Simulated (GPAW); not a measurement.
# The Si K edge of WSi₂

WSi₂ in the tetragonal space group I4/mmm, a = 3.214 Å and c = 7.830 Å. The nearest neighbours of the Si atom in question are nine Si at 2.59 to 3.21 Å and five W at 2.62 Å. GPAW gave the spectrum, with PBE and dipole transitions into the empty bands. One of the 27 atoms of the repeated cell carries a core hole, and the excited electron sits in the lowest empty state. Each line is drawn as a Gaussian of 0.9 eV full width that widens to 3.5 eV at 25 eV.

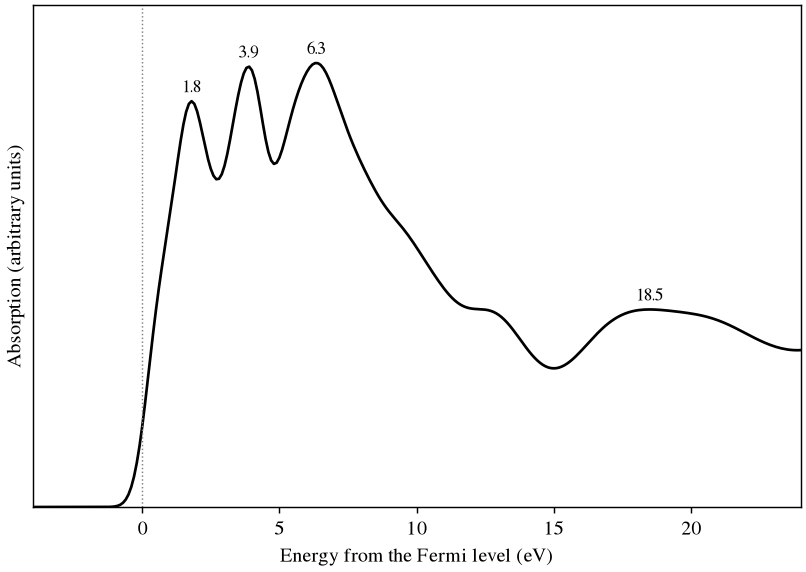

**Count the maxima from 0 to 24 eV.** Four: at 1.8, 3.9, 6.3 and 18.5 eV.

**At what energy does the curve first reach half of its greatest height?** At about 0.6 eV.

**Which states does this edge probe?** A K edge shows transitions from the 1s level into empty p states on the absorbing atom.

The holes repeat every 7.8 Å, close enough that they may still act on each other.

Values given without a source come from calculations.

What the underlying runs cost (GPAW, PBE, Si2W, cutoff 430 eV), all on 4 MPI ranks of Arm Neoverse V2, shared host:

| run | atoms | k-mesh | spectrum's k-mesh | empty bands | core hole | wall time |
| --- | --- | --- | --- | --- | --- | --- |
| SCF | 3 | 11×11×11 | – | – | – | 14 s |
| core-level spectrum | 27 | 4×4×4 | 5×5×5 | 264 | XCH | 12 min |
